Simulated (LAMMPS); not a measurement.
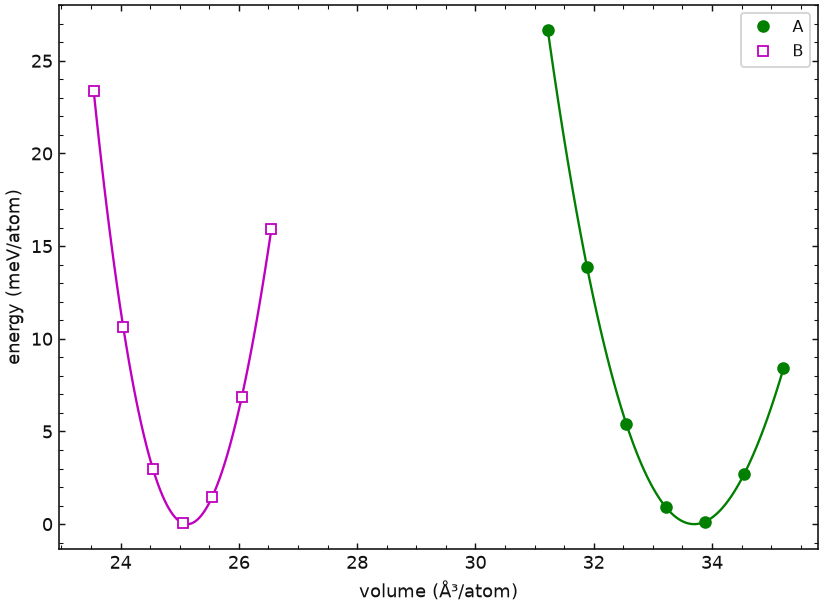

The figure compares two calculations of the energy against volume, each curve from its own zero. The first is for HgS, space group F-43m (No. 216).

The cell holds 2 atoms.

How it was computed, with LAMMPS 22 Jul 2025 update 4: interatomic potential or force field; energies at scaled volumes of the given cell, shape and fractions fixed unless a setting frees them, counted from the fit's minimum, third-order Birch-Murnaghan fit. All runs: no spin-orbit coupling.

method Stillinger-Weber; potentials CdTeZnSeHgS0.sw.

In the second, S is replaced by Te on all its sites, which gives HgTe in the same structure.

Q: Which of A and B is the second calculation, and what did the change do?

A: A. The equilibrium volume rises from 25.13 to 33.70 Å³/atom (+34 %) and the bulk modulus falls from 68.6 to 42.3 GPa (−38 %).

V0 and the bulk modulus come from third-order Birch–Murnaghan fits.

Of two timed runs behind this, the shorter took 0.09 s of wall time and the longer 0.13 s, on one thread of Arm Neoverse V1 or Intel Xeon Platinum 8259CL (Skylake/Cascade Lake). Launch command: `lmp -in in.lammps -log none -nocite`. The hosts were shared with other jobs.
